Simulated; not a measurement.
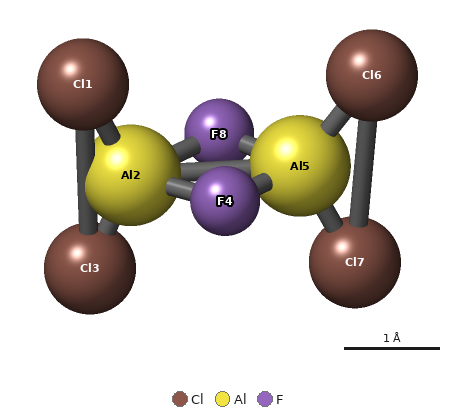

The structure (ball-and-stick view, seen at a tilt; atoms are numbered from 1 in the order of the input). Sticks mark near contacts.

**Run report: Al2Cl4F2, single-point calculation**

The run: single-point calculation of Al2Cl4F2. Method and program: RKS PBE/def2-SVPD.

Some settings of this run were made unusual or wrong on purpose. The geometry was changed on purpose from one at this level: PBE0-D4/def2-TZVP. Figures and captions count atoms from 1; the log counts them from 0 in places.

Input:
```yaml
crystal:
  periodic: [false, false, false]
  atoms:
    - {symbol: Cl, position_ang: [-0.527792, -1.380588, 1.167201]}
    - {symbol: Al, position_ang: [0.254265, -0.895370, 0.223003]}
    - {symbol: Cl, position_ang: [1.269904, -1.229634, -0.242054]}
    - {symbol: F, position_ang: [0.354520, 0.259180, 0.635881]}
    - {symbol: Al, position_ang: [-0.218068, 0.767455, -0.222908]}
    - {symbol: Cl, position_ang: [-1.269758, 1.435930, 0.241569]}
    - {symbol: Cl, position_ang: [0.616486, 1.379476, -1.000532]}
    - {symbol: F, position_ang: [-0.414358, -0.259227, -0.635333]}
basis:
  gaussian: {orbitals: def2-SVPD}
hamiltonian: {xc: {name: PBE}}
accuracy: high
output: {forces: true}
```

Run on 4 threads of Intel Xeon @ 2.50GHz, 15 GiB of memory available, shared host.

Command:
```bash
dft run in.yaml --threads 4 --pin off --events-out ev --progress --plain --max-ram 11315MiB
```

The program's output:
```
Functional definition: PBE
  name "PBE"
  cite "Perdew, Burke & Ernzerhof, Phys. Rev. Lett. 77, 3865 (1996) doi:10.1103/PhysRevLett.77.3865"
  parent pbe
  parameter kappa = 0.804
  parameter beta = 0.06672455060314922
  exchange = pbe_x(kappa = kappa, mu = beta*pi^2/3)
  correlation = pbe_c(beta = beta)
3560 factors; integrals over basis functions are off by at most 3.2e-9 eV
mean field evaluation 1: about -68496.3568 eV, gradient 1.2e2 eV
mean field evaluation 2: about -68365.7168 eV, gradient 3.1e2 eV
mean field evaluation 4: about -68520.1993 eV, gradient 1.5e1 eV
mean field evaluation 8: about -68520.6102 eV, gradient 6.7e-1 eV
mean field evaluation 16: about -68520.6114 eV, gradient 2.7e-5 eV
mean field -68520.61137047 eV, -2518.0860229262 hartree, gradient 7.8e-8 eV, S^2 0.000000; 0 other end points of the search recorded, 0 dependent functions left out
the calculation of the forces begins
reference -68520.61137481 eV, -2518.0860230857 hartree; 56, 56 occupied and 146, 146 virtual orbitals, 3560 factors
Total energy: -68520.61137481 eV, -2518.0860230857 hartree
Atom 0 at    -0.527792    -1.380588     1.167201 Å, force   -57.112926   -40.465761    67.544352 eV/Å
Atom 1 at     0.254265    -0.895370     0.223003 Å, force   -62.202303     8.698056    12.958699 eV/Å
Atom 2 at     1.269904    -1.229634    -0.242054 Å, force   141.915363   -51.764915   -63.893707 eV/Å
Atom 3 at     0.354520     0.259180     0.635881 Å, force    44.708324    18.506448    76.666034 eV/Å
Atom 4 at    -0.218068     0.767455    -0.222908 Å, force   -17.784036    27.679797     3.498828 eV/Å
Atom 5 at    -1.269758     1.435930     0.241569 Å, force   -73.143837    45.482080    31.517010 eV/Å
Atom 6 at     0.616486     1.379476    -1.000532 Å, force    67.487458    51.841932   -63.904987 eV/Å
Atom 7 at    -0.414358    -0.259227    -0.635333 Å, force   -43.868044   -59.977637   -64.386229 eV/Å
Dipole moment:    -0.036772    -0.157897     0.030990 e Å
```

Outcome:

- outcome: converged
- total energy: −68520.6114 eV
- SCF solution under orbital rotations: stable
- largest force (length of the vector): 164.018 eV/Å
- dipole moment: 0.79 D
- wall time: 14 s (CPU time 50 s)
- peak memory: 1.1 GiB

What went wrong:

A setting was made wrong on purpose: squeeze. The program still converged; that alone doesn't make its numbers results for the intended system.
